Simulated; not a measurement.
# Sc: a two-dimensional strain map

The task, for Sc: map the energy over biaxial and axial strain.

Computed with an electronic-structure code (DFT r2SCAN, scalar-relativistic, plane waves, PAW, unless a step's input says otherwise).

## 1. The starting structure

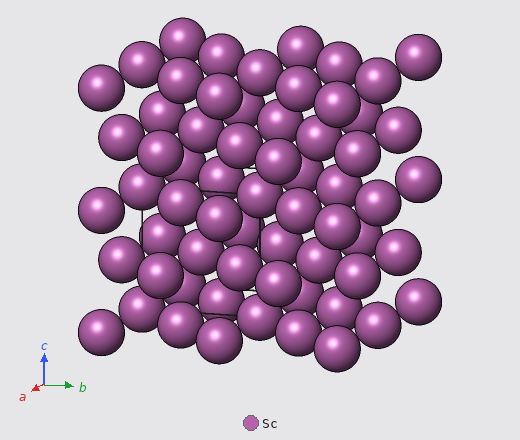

The starting structure, seen slightly off an axis (scandium pink). 2×2×2 cells are drawn. Atoms on the faces are drawn again on the opposite ones. The cell drawn here is the conventional one.

Coordinates:

```xyz
1
Lattice="0.0000 2.2705 2.2705 2.2705 0.0000 2.2705 2.2705 2.2705 0.0000" Properties=species:S:1:pos:R:3 pbc="T T T"
Sc    0.0000    0.0000    0.0000
```

The cell is taken as given, not relaxed at this level.

## 2. Zero of energy

The reference gives a free energy of -2140.5025 eV, pressure 4.06 GPa, largest force 0.000 eV/Å and gap on the mesh none (metal). It was computed beforehand with the settings of the runs below.

## 3. Setting up a two-dimensional strain map

The cell is strained by p along both x and y and by q along z, with fractional coordinates fixed.

## 4. p = -0.030, q = -0.030

Contents of input.yaml:

```yaml
crystal:
  lattice:
    - [0.0, 2.202385, 2.202385]
    - [2.202385, 0.0, 2.202385]
    - [2.202385, 2.202385, 0.0]
  atoms:
    - { symbol: Sc, position: [0.0, 0.0, 0.0] }
basis:
  ecutwfc: 500
kpoints:
  mp_grid: { grid: [18, 18, 18] }
hamiltonian:
  xc: r2scan
scf:
  occupations: { method: gaussian, width: 0.15 }
output:
  forces: true
  stress: true
  eigenvalues: true
```

The run is started by

```console
$ dft run input.yaml --threads 1 --pin off --max-ram 2560MiB --backend cpu --events-out ev --progress --plain --runs-dir out
```

The program printed (excerpt; [...] marks lines left out):

```text
Warning: RAYON_NUM_THREADS=1 ignored (pool sized by the plan → 1); use --threads N
[...]
Pseudopotentials: kind: paw
Pseudopotential: Sc, paw, valence charge 11, recommended cutoff 500 eV (meta_gga), Sc.paw
Functional definition: r2SCAN
[...]
Crystal: 1 atoms, lattice volume = 21.365 Å³
Basis set: ecut = 500 eV, 537 PW (Γ), exchange–correlation on 96×96×96 points (64 copies of the dense FFT grid, shifted against one another)
Bands: 10, of which v1, the nominal top of the filled ones, is band 6 counted from 1 (5 counted from 0)
Symmetry: 48 space group operations
Space group: Fm-3m (ITA 225), of the structure as read, at distance tolerance 2.8e-5 Å
k-points: 195 of 5832
[...]
SCF iter   6: F=-2140.411569 eV  HF=-2140.411569 eV  |F-HF|=2.46e-11  |Δ(HF+E_count)|=   6.87e-9  Δρ=9.69e-7  dr2=1.64e-10  dr2_τ=9.06e-12  ethr=5.47e-11  ⟨swp⟩=2.3  Hψ=6140  notcnv=0
[...]
SCF converged after 6 iterations
Free energy (F): -2140.411569 eV
[...]
E sigma→0 (E₀):  -2140.402601 eV
Entropy (-TS):   -0.017937 eV (-17.937 meV/atom)
Fermi energy:    11.107586 eV
[...]
--- Forces (eV/Å), atoms counted from 1 ---
  atom   1  Sc    -0.00000000    -0.00000000    -0.00000000
[...]
--- Stress (GPa, compression-positive) ---
       10.554224       0.000000       0.000000
        0.000000      10.554224       0.000000
        0.000000       0.000000      10.554224
  P = ⅓ Tr σ = 10.5542 GPa (105.542 kbar)
--- Band table (eV; the first three rows and the last of 195) ---
  k-point 0: bands = ["-40.0819", "-17.3941", "-17.3941", "-17.3941", "5.3011", "13.1024", "13.1024", "13.1024", "14.8518", "14.8518"]
[...]
```

Wall time 5.2 s (1 thread of Arm Neoverse V1, shared host); peak memory 0.39 GiB.

## 5. p = -0.030, q = 0.000

Edit input.yaml of step 4 so:

```diff
@@ -2,4 +2,4 @@
   lattice:
-    - [0.0, 2.202385, 2.202385]
-    - [2.202385, 0.0, 2.202385]
+    - [0.0, 2.202385, 2.2705]
+    - [2.202385, 0.0, 2.2705]
     - [2.202385, 2.202385, 0.0]
```

The run is started by

```console
$ dft run input.yaml --threads 1 --pin off --max-ram 2560MiB --backend cpu --events-out ev --progress --plain --runs-dir out
```

The program printed (excerpt; [...] marks lines left out):

```text
Warning: RAYON_NUM_THREADS=1 ignored (pool sized by the plan → 1); use --threads N
[...]
[... 3 set-up lines as earlier in the session ...]
[...]
Crystal: 1 atoms, lattice volume = 22.026 Å³
Basis set: ecut = 500 eV, 553 PW (Γ), exchange–correlation on 96×96×96 points (64 copies of the dense FFT grid, shifted against one another)
[...]
Fermi energy:    10.713972 eV
[...]
--- Forces (eV/Å), atoms counted from 1 ---
  atom   1  Sc    -0.00000000     0.00000000    -0.00000000
[...]
--- Stress (GPa, compression-positive) ---
        8.323875       0.000000       0.000000
        0.000000       8.323875       0.000000
        0.000000       0.000000       7.949453
  P = ⅓ Tr σ = 8.1991 GPa (81.991 kbar)
--- Band table (eV; the first three rows and the last of 480) ---
  k-point 0: bands = ["-40.5589", "-17.9001", "-17.9001", "-17.8926", "4.9537", "12.5315", "12.7405", "12.7405", "14.2150", "14.4717"]
[...]
```

It took 12 s on 1 thread of Arm Neoverse V1, shared host; peak memory 0.46 GiB.

## 6. p = -0.030, q = 0.030

Edit input.yaml of step 5 so:

```diff
@@ -2,4 +2,4 @@
   lattice:
-    - [0.0, 2.202385, 2.2705]
-    - [2.202385, 0.0, 2.2705]
+    - [0.0, 2.202385, 2.338615]
+    - [2.202385, 0.0, 2.338615]
     - [2.202385, 2.202385, 0.0]
```

The run is started by

```console
$ dft run input.yaml --threads 1 --pin off --max-ram 2560MiB --backend cpu --events-out ev --progress --plain --runs-dir out
```

The program printed (excerpt; [...] marks lines left out):

```text
[...]
SCF converged after 6 iterations
Free energy (F): -2140.477369 eV
[...]
E sigma→0 (E₀):  -2140.467268 eV
Entropy (-TS):   -0.020202 eV (-20.202 meV/atom)
Fermi energy:    10.340562 eV
[...]
--- Forces (eV/Å), atoms counted from 1 ---
  atom   1  Sc    -0.00000000     0.00000000    -0.00000000
[...]
--- Stress (GPa, compression-positive) ---
        6.327378       0.000000       0.000000
        0.000000       6.327378       0.000000
        0.000000       0.000000       5.507237
  P = ⅓ Tr σ = 6.0540 GPa (60.540 kbar)
--- Band table (eV; the first three rows and the last of 480) ---
  k-point 0: bands = ["-41.0198", "-18.3866", "-18.3866", "-18.3697", "4.6324", "11.9919", "12.4012", "12.4012", "13.5989", "14.0939"]
[...]
```

It took 13 s on 1 thread of Arm Neoverse V1, shared host; peak memory 0.46 GiB.

## 7. At p = 0.000, q = -0.030

Edit input.yaml of step 6 so:

```diff
@@ -2,5 +2,5 @@
   lattice:
-    - [0.0, 2.202385, 2.338615]
-    - [2.202385, 0.0, 2.338615]
-    - [2.202385, 2.202385, 0.0]
+    - [0.0, 2.2705, 2.202385]
+    - [2.2705, 0.0, 2.202385]
+    - [2.2705, 2.2705, 0.0]
   atoms:
```

The run is started by

```console
$ dft run input.yaml --threads 1 --pin off --max-ram 2560MiB --backend cpu --events-out ev --progress --plain --runs-dir out
```

The program printed (excerpt; [...] marks lines left out):

```text
Warning: RAYON_NUM_THREADS=1 ignored (pool sized by the plan → 1); use --threads N
[...]
[... 3 set-up lines as earlier in the session ...]
[...]
Crystal: 1 atoms, lattice volume = 22.707 Å³
Basis set: ecut = 500 eV, 569 PW (Γ), exchange–correlation on 96×96×96 points (64 copies of the dense FFT grid, shifted against one another)
[...]
Fermi energy:    10.329707 eV
[...]
--- Forces (eV/Å), atoms counted from 1 ---
  atom   1  Sc    -0.00000000     0.00000000     0.00000000
[...]
--- Stress (GPa, compression-positive) ---
        5.919960       0.000000       0.000000
        0.000000       5.919960       0.000000
        0.000000       0.000000       6.290459
  P = ⅓ Tr σ = 6.0435 GPa (60.435 kbar)
--- Band table (eV; the first three rows and the last of 480) ---
  k-point 0: bands = ["-41.0270", "-18.3934", "-18.3874", "-18.3874", "4.6193", "12.1798", "12.1798", "12.3735", "13.7361", "13.9692"]
[...]
```

Wall time 13 s (1 thread of Arm Neoverse V1, shared host); peak memory 0.46 GiB.

## 8. p = 0.000, q = 0.030

Edit input.yaml of step 7 so:

```diff
@@ -2,4 +2,4 @@
   lattice:
-    - [0.0, 2.2705, 2.202385]
-    - [2.2705, 0.0, 2.202385]
+    - [0.0, 2.2705, 2.338615]
+    - [2.2705, 0.0, 2.338615]
     - [2.2705, 2.2705, 0.0]
@@ -19 +19,5 @@
   eigenvalues: true
+  write_density: true
+  write_potential: true
+  elf: true
+  volumetric_format: npy
```

The run is started by

```console
$ dft run input.yaml --threads 1 --pin off --max-ram 2560MiB --backend cpu --events-out ev --progress --plain --runs-dir out
```

The program printed (excerpt; [...] marks lines left out):

```text
Warning: RAYON_NUM_THREADS=1 ignored (pool sized by the plan → 1); use --threads N
[...]
[... 3 set-up lines as earlier in the session ...]
[...]
Crystal: 1 atoms, lattice volume = 24.112 Å³
Basis set: ecut = 500 eV, 617 PW (Γ), exchange–correlation on 96×96×96 points (64 copies of the dense FFT grid, shifted against one another)
[...]
Fermi energy:    9.599114 eV
[...]
--- Forces (eV/Å), atoms counted from 1 ---
  atom   1  Sc    -0.00000000     0.00000000     0.00000000
[...]
--- Stress (GPa, compression-positive) ---
        2.410699       0.000000       0.000000
        0.000000       2.410699       0.000000
        0.000000       0.000000       1.954189
  P = ⅓ Tr σ = 2.2585 GPa (22.585 kbar)
--- Band table (eV; the first three rows and the last of 480) ---
  k-point 0: bands = ["-41.9290", "-19.3328", "-19.3328", "-19.3250", "4.0000", "11.3033", "11.4894", "11.4894", "12.8064", "13.0257"]
[...]
```

Wall time 17 s (1 thread of Arm Neoverse V1, shared host); peak memory 0.46 GiB.

The maps below are laid out on this run's own conventional cell (a, b, c = 3.211, 3.211, 4.677 Å).

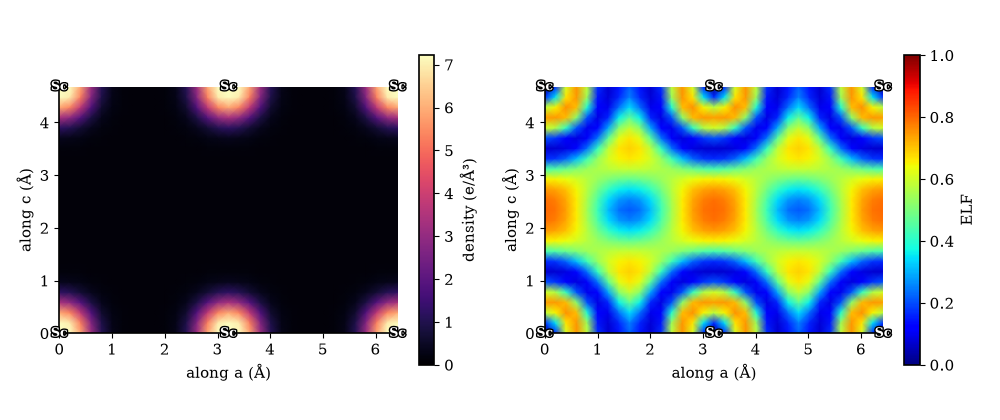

Density (left) and ELF (right) in a lattice plane of the grid's cell (edges 3.21 and 4.68 Å, at 0.000 of the third edge), which holds Sc. Only atoms in the plane are labelled. Both are smooth fields of the valence electrons: close to the nuclei they are not physical.

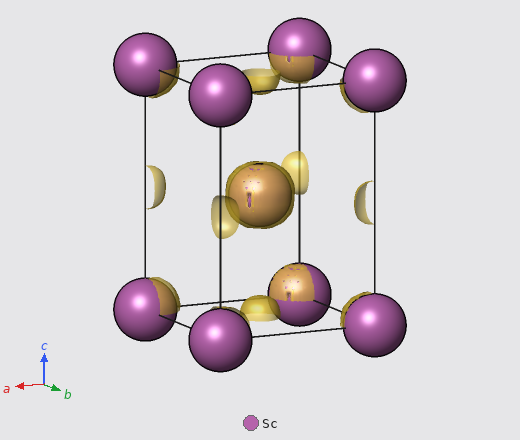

Surface of ELF = 0.74, drawn in one cell.

Outside the cores ELF peaks at 0.80 between the atoms, 2.3 Å from Sc.

## 9. Point p = 0.030, q = -0.030

Contents of input.yaml:

```yaml
crystal:
  lattice:
    - [0.0, 2.338615, 2.202385]
    - [2.338615, 0.0, 2.202385]
    - [2.338615, 2.338615, 0.0]
  atoms:
    - { symbol: Sc, position: [0.0, 0.0, 0.0] }
basis:
  ecutwfc: 500
kpoints:
  mp_grid: { grid: [18, 18, 18] }
hamiltonian:
  xc: r2scan
scf:
  occupations: { method: gaussian, width: 0.15 }
output:
  forces: true
  stress: true
  eigenvalues: true
```

The run is started by

```console
$ dft run input.yaml --threads 1 --pin off --max-ram 2560MiB --backend cpu --events-out ev --progress --plain --runs-dir out
```

The program printed (excerpt; [...] marks lines left out):

```text
[...]
SCF converged after 6 iterations
Free energy (F): -2140.513693 eV
[...]
E sigma→0 (E₀):  -2140.502839 eV
Entropy (-TS):   -0.021707 eV (-21.707 meV/atom)
Fermi energy:    9.612148 eV
[...]
--- Forces (eV/Å), atoms counted from 1 ---
  atom   1  Sc    -0.00000000     0.00000000     0.00000000
[...]
--- Stress (GPa, compression-positive) ---
        2.048534       0.000000       0.000000
        0.000000       2.048534       0.000000
        0.000000      -0.000000       2.771601
  P = ⅓ Tr σ = 2.2896 GPa (22.896 kbar)
--- Band table (eV; the first three rows and the last of 480) ---
  k-point 0: bands = ["-41.9204", "-19.3283", "-19.3172", "-19.3172", "4.0115", "11.3317", "11.3317", "11.6828", "12.7045", "13.1141"]
[...]
```

Run time: 13 s. Hardware: 1 thread of Arm Neoverse V1, shared host; peak memory 0.47 GiB.

## 10. At p = 0.030, q = 0.000

Edit input.yaml of step 9 so:

```diff
@@ -2,4 +2,4 @@
   lattice:
-    - [0.0, 2.338615, 2.202385]
-    - [2.338615, 0.0, 2.202385]
+    - [0.0, 2.338615, 2.2705]
+    - [2.338615, 0.0, 2.2705]
     - [2.338615, 2.338615, 0.0]
```

The run is started by

```console
$ dft run input.yaml --threads 1 --pin off --max-ram 2560MiB --backend cpu --events-out ev --progress --plain --runs-dir out
```

The program printed (excerpt; [...] marks lines left out):

```text
[...]
SCF converged after 6 iterations
Free energy (F): -2140.522124 eV
[...]
E sigma→0 (E₀):  -2140.511086 eV
Entropy (-TS):   -0.022077 eV (-22.077 meV/atom)
Fermi energy:    9.254028 eV
[...]
--- Forces (eV/Å), atoms counted from 1 ---
  atom   1  Sc    -0.00000000     0.00000000     0.00000000
[...]
--- Stress (GPa, compression-positive) ---
        0.464362       0.000000       0.000000
        0.000000       0.464362       0.000000
        0.000000       0.000000       0.874358
  P = ⅓ Tr σ = 0.6010 GPa (6.010 kbar)
--- Band table (eV; the first three rows and the last of 480) ---
  k-point 0: bands = ["-42.3612", "-19.7825", "-19.7762", "-19.7762", "3.7130", "10.9803", "10.9803", "11.1529", "12.3696", "12.5696"]
[...]
```

Run time: 13 s. Hardware: 1 thread of Arm Neoverse V1, shared host; peak memory 0.48 GiB.

## 11. At p = 0.030, q = 0.030

Edit input.yaml of step 10 so:

```diff
@@ -2,4 +2,4 @@
   lattice:
-    - [0.0, 2.338615, 2.2705]
-    - [2.338615, 0.0, 2.2705]
+    - [0.0, 2.338615, 2.338615]
+    - [2.338615, 0.0, 2.338615]
     - [2.338615, 2.338615, 0.0]
```

The run is started by

```console
$ dft run input.yaml --threads 1 --pin off --max-ram 2560MiB --backend cpu --events-out ev --progress --plain --runs-dir out
```

The program printed (excerpt; [...] marks lines left out):

```text
[...]
SCF converged after 6 iterations
Free energy (F): -2140.521966 eV
[...]
E sigma→0 (E₀):  -2140.510788 eV
Entropy (-TS):   -0.022357 eV (-22.357 meV/atom)
Fermi energy:    8.918070 eV
[...]
--- Forces (eV/Å), atoms counted from 1 ---
  atom   1  Sc    -0.00000000     0.00000000    -0.00000000
[...]
--- Stress (GPa, compression-positive) ---
       -0.929274      -0.000000      -0.000000
       -0.000000      -0.929274       0.000000
       -0.000000       0.000000      -0.929274
  P = ⅓ Tr σ = -0.9293 GPa (-9.293 kbar)
--- Band table (eV; the first three rows and the last of 195) ---
  k-point 0: bands = ["-42.7829", "-20.2142", "-20.2142", "-20.2142", "3.4365", "10.6543", "10.6543", "10.6543", "12.0400", "12.0400"]
[...]
```

Wall time 6 s (1 thread of Arm Neoverse V1, shared host); peak memory 0.4 GiB.

## 12. p = -0.030, q = -0.015

Edit input.yaml of step 11 so:

```diff
@@ -2,5 +2,5 @@
   lattice:
-    - [0.0, 2.338615, 2.338615]
-    - [2.338615, 0.0, 2.338615]
-    - [2.338615, 2.338615, 0.0]
+    - [0.0, 2.202385, 2.2364425]
+    - [2.202385, 0.0, 2.2364425]
+    - [2.202385, 2.202385, 0.0]
   atoms:
```

The run is started by

```console
$ dft run input.yaml --threads 1 --pin off --max-ram 2560MiB --backend cpu --events-out ev --progress --plain --runs-dir out
```

The program printed (excerpt; [...] marks lines left out):

```text
Warning: RAYON_NUM_THREADS=1 ignored (pool sized by the plan → 1); use --threads N
[...]
[... 3 set-up lines as earlier in the session ...]
[...]
Crystal: 1 atoms, lattice volume = 21.696 Å³
Basis set: ecut = 500 eV, 537 PW (Γ), exchange–correlation on 96×96×96 points (64 copies of the dense FFT grid, shifted against one another)
[...]
Fermi energy:    10.908110 eV
[...]
--- Forces (eV/Å), atoms counted from 1 ---
  atom   1  Sc    -0.00000000    -0.00000000    -0.00000000
[...]
--- Stress (GPa, compression-positive) ---
        9.407907       0.000000       0.000000
        0.000000       9.407907       0.000000
        0.000000       0.000000       9.227672
  P = ⅓ Tr σ = 9.3478 GPa (93.478 kbar)
--- Band table (eV; the first three rows and the last of 480) ---
  k-point 0: bands = ["-40.3224", "-17.6496", "-17.6496", "-17.6461", "5.1240", "12.8128", "12.9184", "12.9184", "14.5310", "14.6615"]
[...]
```

Wall time 12 s (1 thread of Arm Neoverse V1, shared host); peak memory 0.46 GiB.

## 13. p = -0.030, q = 0.015

Edit input.yaml of step 12 so:

```diff
@@ -2,4 +2,4 @@
   lattice:
-    - [0.0, 2.202385, 2.2364425]
-    - [2.202385, 0.0, 2.2364425]
+    - [0.0, 2.202385, 2.3045575]
+    - [2.202385, 0.0, 2.3045575]
     - [2.202385, 2.202385, 0.0]
```

The run is started by

```console
$ dft run input.yaml --threads 1 --pin off --max-ram 2560MiB --backend cpu --events-out ev --progress --plain --runs-dir out
```

The program printed (excerpt; [...] marks lines left out):

```text
[...]
SCF converged after 6 iterations
Free energy (F): -2140.464775 eV
[...]
E sigma→0 (E₀):  -2140.454969 eV
Entropy (-TS):   -0.019612 eV (-19.612 meV/atom)
Fermi energy:    10.524855 eV
[...]
--- Forces (eV/Å), atoms counted from 1 ---
  atom   1  Sc    -0.00000000    -0.00000000    -0.00000000
[...]
--- Stress (GPa, compression-positive) ---
        7.297819       0.000000       0.000000
        0.000000       7.297819       0.000000
        0.000000       0.000000       6.712390
  P = ⅓ Tr σ = 7.1027 GPa (71.027 kbar)
--- Band table (eV; the first three rows and the last of 480) ---
  k-point 0: bands = ["-40.7913", "-18.1457", "-18.1457", "-18.1337", "4.7899", "12.2580", "12.5683", "12.5683", "13.9043", "14.2825"]
[...]
```

It took 12 s on 1 thread of Arm Neoverse V1, shared host; peak memory 0.46 GiB.

## 14. p = -0.015, q = -0.030

Edit input.yaml of step 13 so:

```diff
@@ -2,5 +2,5 @@
   lattice:
-    - [0.0, 2.202385, 2.3045575]
-    - [2.202385, 0.0, 2.3045575]
-    - [2.202385, 2.202385, 0.0]
+    - [0.0, 2.2364425, 2.202385]
+    - [2.2364425, 0.0, 2.202385]
+    - [2.2364425, 2.2364425, 0.0]
   atoms:
```

The run is started by

```console
$ dft run input.yaml --threads 1 --pin off --max-ram 2560MiB --backend cpu --events-out ev --progress --plain --runs-dir out
```

The program printed (excerpt; [...] marks lines left out):

```text
[...]
SCF converged after 6 iterations
Free energy (F): -2140.450313 eV
[...]
E sigma→0 (E₀):  -2140.440832 eV
Entropy (-TS):   -0.018961 eV (-18.961 meV/atom)
Fermi energy:    10.710935 eV
[...]
--- Forces (eV/Å), atoms counted from 1 ---
  atom   1  Sc     0.00000000     0.00000000     0.00000000
[...]
--- Stress (GPa, compression-positive) ---
        8.132630      -0.000000       0.000000
       -0.000000       8.132630       0.000000
        0.000000       0.000000       8.314316
  P = ⅓ Tr σ = 8.1932 GPa (81.932 kbar)
--- Band table (eV; the first three rows and the last of 480) ---
  k-point 0: bands = ["-40.5608", "-17.9019", "-17.8987", "-17.8987", "4.9503", "12.6313", "12.6313", "12.7330", "14.2831", "14.4074"]
[...]
```

Wall time 12 s (1 thread of Arm Neoverse V1, shared host); peak memory 0.46 GiB.

## 15. Point p = -0.015, q = 0.000

Edit input.yaml of step 14 so:

```diff
@@ -2,4 +2,4 @@
   lattice:
-    - [0.0, 2.2364425, 2.202385]
-    - [2.2364425, 0.0, 2.202385]
+    - [0.0, 2.2364425, 2.2705]
+    - [2.2364425, 0.0, 2.2705]
     - [2.2364425, 2.2364425, 0.0]
```

The run is started by

```console
$ dft run input.yaml --threads 1 --pin off --max-ram 2560MiB --backend cpu --events-out ev --progress --plain --runs-dir out
```

The program printed (excerpt; [...] marks lines left out):

```text
[...]
SCF converged after 6 iterations
Free energy (F): -2140.480488 eV
[...]
E sigma→0 (E₀):  -2140.470515 eV
Entropy (-TS):   -0.019946 eV (-19.946 meV/atom)
Fermi energy:    10.326277 eV
[...]
--- Forces (eV/Å), atoms counted from 1 ---
  atom   1  Sc     0.00000000     0.00000000     0.00000000
[...]
--- Stress (GPa, compression-positive) ---
        6.102053      -0.000000      -0.000000
       -0.000000       6.102053       0.000000
       -0.000000       0.000000       5.901954
  P = ⅓ Tr σ = 6.0354 GPa (60.354 kbar)
--- Band table (eV; the first three rows and the last of 480) ---
  k-point 0: bands = ["-41.0291", "-18.3929", "-18.3929", "-18.3894", "4.6161", "12.1722", "12.2718", "12.2718", "13.7942", "13.9149"]
[...]
```

Wall time 13 s (1 thread of Arm Neoverse V1, shared host); peak memory 0.47 GiB.

## 16. At p = -0.015, q = 0.030

Edit input.yaml of step 15 so:

```diff
@@ -2,4 +2,4 @@
   lattice:
-    - [0.0, 2.2364425, 2.2705]
-    - [2.2364425, 0.0, 2.2705]
+    - [0.0, 2.2364425, 2.338615]
+    - [2.2364425, 0.0, 2.338615]
     - [2.2364425, 2.2364425, 0.0]
```

The run is started by

```console
$ dft run input.yaml --threads 1 --pin off --max-ram 2560MiB --backend cpu --events-out ev --progress --plain --runs-dir out
```

The program printed (excerpt; [...] marks lines left out):

```text
[...]
SCF converged after 6 iterations
Free energy (F): -2140.500719 eV
[...]
E sigma→0 (E₀):  -2140.490234 eV
Entropy (-TS):   -0.020971 eV (-20.971 meV/atom)
Fermi energy:    9.962395 eV
[...]
--- Forces (eV/Å), atoms counted from 1 ---
  atom   1  Sc     0.00000000     0.00000000     0.00000000
[...]
--- Stress (GPa, compression-positive) ---
        4.289876      -0.000000      -0.000000
       -0.000000       4.289876       0.000000
        0.000000       0.000000       3.634243
  P = ⅓ Tr σ = 4.0713 GPa (40.713 kbar)
--- Band table (eV; the first three rows and the last of 480) ---
  k-point 0: bands = ["-41.4809", "-18.8676", "-18.8676", "-18.8554", "4.3071", "11.6429", "11.9355", "11.9355", "13.1999", "13.5494"]
[...]
```

It took 13 s on 1 thread of Arm Neoverse V1, shared host; peak memory 0.47 GiB.

## 17. p = 0.000, q = -0.015

Edit input.yaml of step 16 so:

```diff
@@ -2,5 +2,5 @@
   lattice:
-    - [0.0, 2.2364425, 2.338615]
-    - [2.2364425, 0.0, 2.338615]
-    - [2.2364425, 2.2364425, 0.0]
+    - [0.0, 2.2705, 2.2364425]
+    - [2.2705, 0.0, 2.2364425]
+    - [2.2705, 2.2705, 0.0]
   atoms:
```

The run is started by

```console
$ dft run input.yaml --threads 1 --pin off --max-ram 2560MiB --backend cpu --events-out ev --progress --plain --runs-dir out
```

The program printed (excerpt; [...] marks lines left out):

```text
[...]
SCF converged after 6 iterations
Free energy (F): -2140.492423 eV
[...]
E sigma→0 (E₀):  -2140.482224 eV
Entropy (-TS):   -0.020398 eV (-20.398 meV/atom)
Fermi energy:    10.138939 eV
[...]
--- Forces (eV/Å), atoms counted from 1 ---
  atom   1  Sc    -0.00000000    -0.00000000     0.00000000
[...]
--- Stress (GPa, compression-positive) ---
        4.962492       0.000000       0.000000
        0.000000       4.962492       0.000000
        0.000000      -0.000000       5.158657
  P = ⅓ Tr σ = 5.0279 GPa (50.279 kbar)
--- Band table (eV; the first three rows and the last of 480) ---
  k-point 0: bands = ["-41.2590", "-18.6345", "-18.6313", "-18.6313", "4.4554", "11.9980", "11.9980", "12.0939", "13.5572", "13.6723"]
[...]
```

Wall time 16 s (1 thread of Arm Neoverse V1, shared host); peak memory 0.47 GiB.

[end of part 1 of 2]
